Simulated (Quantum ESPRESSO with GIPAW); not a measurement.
# SeO₂: what parts the ¹⁷O shieldings of O(1) and O(2)

SeO₂ (space group Pbam, No. 55). Shieldings were computed by the GIPAW method with PBEsol in Quantum ESPRESSO, after the atoms had been relaxed in the given cell. The method adds up four parts: the currents of the core electrons, of the valence electrons as smooth waves, and two corrections for what these waves miss close to the nucleus, one diamagnetic and one paramagnetic.

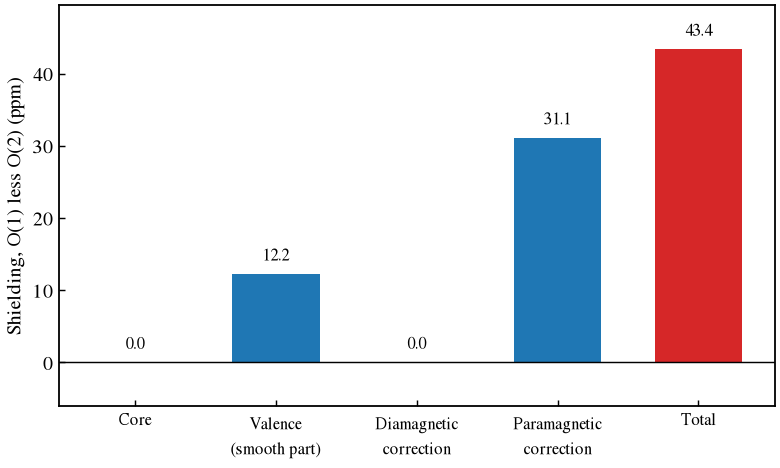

```
site        neighbours   core  valence  diamagnetic corr. paramagnetic corr. shielding (ppm)
O(2)  two Se at 1.83 Å  270.5    −38.0               16.7              −369.9           −120.7
O(3)  one Se at 1.65 Å  270.5    −25.9               16.7              −339.1            −77.8
O(1)  one Se at 1.64 Å  270.5    −25.8               16.7              −338.8            −77.4
```

O(1) is shielded by 43.4 ppm more than O(2). Most of this, 31.1 ppm, comes from the paramagnetic correction. The core, though it shields strongly, is taken from the free atom and drops out of the difference. The paramagnetic part depends on how easily the field mixes filled with empty states around the atom, which is where neighbours and bonds tell. The run says nothing on whether this crystal structure is the stable one.

Measured cost of this study's runs, whether or not they are used above (PBEsol, SeO2, 24 atoms, k-mesh 2×2×4, cutoff 65 Ry), all on 4 MPI ranks of Intel Xeon Platinum 8488C (Sapphire Rapids), shared host:

| program | run | wall time |
| --- | --- | --- |
| Quantum ESPRESSO's pw.x | SCF | 9.4 min |
| Quantum ESPRESSO's gipaw.x | NMR shieldings | 26 min |

Each time is that of one step. Some steps read the files of earlier runs, which need not all be listed here.

[This study's Quantum ESPRESSO runs used a patched development version (8.0dev).]
